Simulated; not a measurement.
# C₄H₈O: a spread of methods and bases, part 2 of 2

Gaussian basis; the settings change from run to run.

## 9. CAM-B3LYP/pcseg-2

Options: charge +1, multiplicity 2, restricted open-shell orbitals, atoms shaken by 0.03 Å, finite nuclei, D4 dispersion.

Contents of in.yaml:

```yaml
crystal:
  periodic: [false, false, false]
  atoms:
    - {symbol: C, position_ang: [0.041855, 1.080788, -1.627297]}
    - {symbol: C, position_ang: [-0.013686, -0.117557, -0.707473]}
    - {symbol: C, position_ang: [0.049189, 0.180568, 0.775659]}
    - {symbol: C, position_ang: [-0.034197, -0.989759, 1.723580]}
    - {symbol: O, position_ang: [0.189478, 1.318044, 1.180909]}
    - {symbol: H, position_ang: [-0.739521, 1.762063, -1.397377]}
    - {symbol: H, position_ang: [0.982680, 1.543579, -1.457459]}
    - {symbol: H, position_ang: [-0.000674, 0.732923, -2.597156]}
    - {symbol: H, position_ang: [0.759271, -0.878698, -0.924079]}
    - {symbol: H, position_ang: [-0.979594, -0.740005, -0.835449]}
    - {symbol: H, position_ang: [0.726198, -1.713528, 1.526564]}
    - {symbol: H, position_ang: [0.030298, -0.661259, 2.714894]}
    - {symbol: H, position_ang: [-1.032481, -1.440935, 1.571570]}
basis:
  gaussian: {orbitals: pcseg-2, nuclear_model: gaussian}
total_charge: 1
magnetization: {spin_polarized: false, initial_magnetization: 1}
hamiltonian: {xc: {name: CAM-B3LYP}, dispersion: d4}
output: {forces: true}
```

On the command line:

```bash
$ dft run in.yaml --threads 4 --pin off --events-out ev --progress --plain --max-ram 10444MiB
```

Output (excerpt; [...] marks lines left out):

```text
Functional definition: CAM-B3LYP
  name "CAM-B3LYP"
  cite "Yanai, Tew & Handy, Chem. Phys. Lett. 393, 51 (2004) doi:10.1016/j.cplett.2004.06.011"
  cite "Iikura, Tsuneda, Yanai & Hirao, J. Chem. Phys. 115, 3540 (2001) doi:10.1063/1.1383587"
  cite "Becke, Phys. Rev. A 38, 3098 (1988) doi:10.1103/PhysRevA.38.3098"
  cite "Lee, Yang & Parr, Phys. Rev. B 37, 785 (1988) doi:10.1103/PhysRevB.37.785"
  cite "Vosko, Wilk & Nusair, Can. J. Phys. 58, 1200 (1980) doi:10.1139/p80-159"
[...]
  # Exact exchange under (alpha + beta erf(omega r))/r, Becke's under what is left of 1/r.
[...]
1210 factors; their error is unknown
354 factors; integrals over basis functions are off by at most 1.0e-5 eV
[...]
mean field -6315.29324169 eV, -232.0827459725 hartree, gradient 9.3e-6 eV, S^2 0.750000; 0 other end points of the search recorded, 0 dependent functions left out
[...]
Atom 3 at    -0.034197    -0.989759     1.723580 Å, force    -1.321651     0.074758    -0.446315 eV/Å
Atom 4 at     0.189478     1.318044     1.180909 Å, force    -0.288031    -1.434625    -0.421894 eV/Å
Atom 5 at    -0.739521     1.762063    -1.397377 Å, force    -0.688918     0.613824    -0.094733 eV/Å
Atom 6 at     0.982680     1.543579    -1.457459 Å, force     0.781137     0.715629    -0.176096 eV/Å
Atom 7 at    -0.000674     0.732923    -2.597156 Å, force    -0.229831    -0.512274    -2.127306 eV/Å
Atom 8 at     0.759271    -0.878698    -0.924079 Å, force    -0.017070     0.436494     0.377599 eV/Å
Atom 9 at    -0.979594    -0.740005    -0.835449 Å, force     1.189511     1.032802     0.409546 eV/Å
Atom 10 at     0.726198    -1.713528     1.526564 Å, force     0.547392    -0.353364    -0.468009 eV/Å
Atom 11 at     0.030298    -0.661259     2.714894 Å, force     0.157864     0.495068     1.442174 eV/Å
Atom 12 at    -1.032481    -1.440935     1.571570 Å, force     0.453411     0.151563    -0.086859 eV/Å
Dipole moment:    -0.057671    -0.548010     0.161046 e Å
```

It took 7.5 s on 4 threads of Intel Xeon at 2.80GHz, shared host; peak memory 0.89 GiB.

Largest force 2.373 eV/Å.

## 10. revPBE0/def2-SVPD

Set apart from the defaults: atoms shaken by 0.08 Å.

Contents of in.yaml:

```yaml
crystal:
  periodic: [false, false, false]
  atoms:
    - {symbol: C, position_ang: [0.204347, 0.984607, -1.631859]}
    - {symbol: C, position_ang: [-0.216635, -0.178114, -0.572354]}
    - {symbol: C, position_ang: [0.074972, 0.097726, 0.813281]}
    - {symbol: C, position_ang: [-0.136007, -1.031835, 1.689515]}
    - {symbol: O, position_ang: [0.170237, 1.368966, 0.982585]}
    - {symbol: H, position_ang: [-0.758198, 1.824026, -1.400402]}
    - {symbol: H, position_ang: [1.007451, 1.492958, -1.417425]}
    - {symbol: H, position_ang: [-0.011390, 0.853252, -2.649072]}
    - {symbol: H, position_ang: [0.683463, -0.893337, -0.913374]}
    - {symbol: H, position_ang: [-0.946232, -0.692706, -0.854587]}
    - {symbol: H, position_ang: [0.812438, -1.676671, 1.508202]}
    - {symbol: H, position_ang: [-0.066753, -0.589051, 2.622040]}
    - {symbol: H, position_ang: [-1.038957, -1.397547, 1.617882]}
basis:
  gaussian: {orbitals: def2-SVPD}
hamiltonian: {xc: {name: revPBE0}}
```

Launched as before.

Output:

```text
Functional definition: revPBE0
  name "revPBE0"
  cite "Zhang & Yang, Phys. Rev. Lett. 80, 890 (1998) doi:10.1103/PhysRevLett.80.890"
  cite "Adamo & Barone, J. Chem. Phys. 110, 6158 (1999) doi:10.1063/1.478522"
  cite "Perdew, Burke & Ernzerhof, Phys. Rev. Lett. 77, 3865 (1996) doi:10.1103/PhysRevLett.77.3865"
  parameter a = 0.25
  parameter kappa = 1.245
  parameter beta = 0.06672455060314922
  exchange = (1 - a)*pbe_x(kappa = kappa, mu = beta*pi^2/3) + a*exact_x
  correlation = pbe_c(beta = beta)
1373 factors; their error is unknown
mean field evaluation 1: about -6306.5666 eV, gradient 6.2e1 eV
mean field evaluation 2: about -6297.3311 eV, gradient 9.1e1 eV
mean field evaluation 4: about -6315.0357 eV, gradient 3.2e0 eV
mean field evaluation 8: about -6315.0557 eV, gradient 6.7e-2 eV
mean field evaluation 16: about -6315.0237 eV, gradient 7.0e-5 eV
mean field -6315.02365249 eV, -232.0728387523 hartree, gradient 7.0e-5 eV, S^2 0.000000; 0 other end points of the search recorded, 0 dependent functions left out
reference -6315.02369590 eV, -232.0728403474 hartree; 20, 20 occupied and 147, 147 virtual orbitals, 1373 factors
Total energy: -6315.02369590 eV, -232.0728403474 hartree
```

Run time: 1.6 s. Hardware: 4 threads of Intel Xeon at 2.80GHz, shared host.

## 11. All runs side by side

```
              level  charge  multiplicity              geometry  functions  energy (eV)   time
  PBEsol/cc-pVTZ-DK      -1             2               relaxed        262    -6295.635   16 s
          B97/6-31G       1             2                shaken         61    -6310.762    4 s
 wPBEh/ANO-RCC-VTZP       0             1               relaxed        262    -6324.675   13 s
    PBE0/def2-mTZVP       0             1                shaken        124    -6319.878  3.1 s
 wB97X-V/def2-mTZVP       0             1               relaxed        124    -6328.715   15 s
wB97X-V/aug-pcseg-2       0             1  shaken, point charge        414    -6325.717   24 s
  B3LYP5/def2-mTZVP       0             1               relaxed        124    -6326.815  2.4 s
  CAM-B3LYP/pcseg-2       1             2                shaken        262    -6315.449  7.5 s
  revPBE0/def2-SVPD       0             1                shaken        167    -6315.024  1.6 s
```

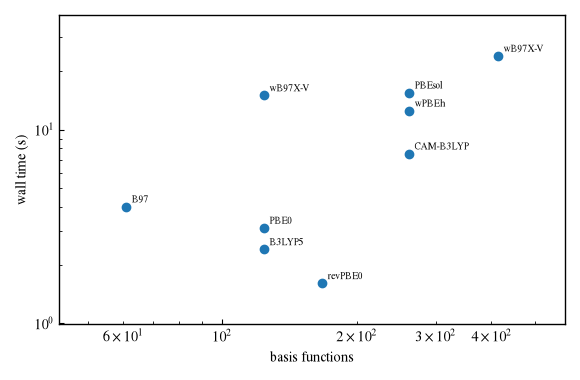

Wall time against the number of basis functions (shared host).

## 12. Results

The summary covers parts 1 to 2.

| quantity | value |
| --- | --- |
| runs | 9 |
| quickest | revPBE0/def2-SVPD, 1.6 s |
| slowest | wB97X-V/aug-pcseg-2, 24 s |
| spread of total energies, same state and geometry | 4.0 eV |
| dipole, same state and geometry | 2.88 to 2.93 D |

In words: wB97X-V/aug-pcseg-2 took 15 times as long as revPBE0/def2-SVPD. The jobs differ in tasks and options as well as level. The totals spread over 4 eV; they can't be compared across methods or bases. At the PBE0-D4/def2-TZVP geometry and in the same state, runs without warnings or point charges leave forces up to 0.72 eV/Å (B3LYP5/def2-mTZVP), against 2.3 eV/Å where the atoms were moved.
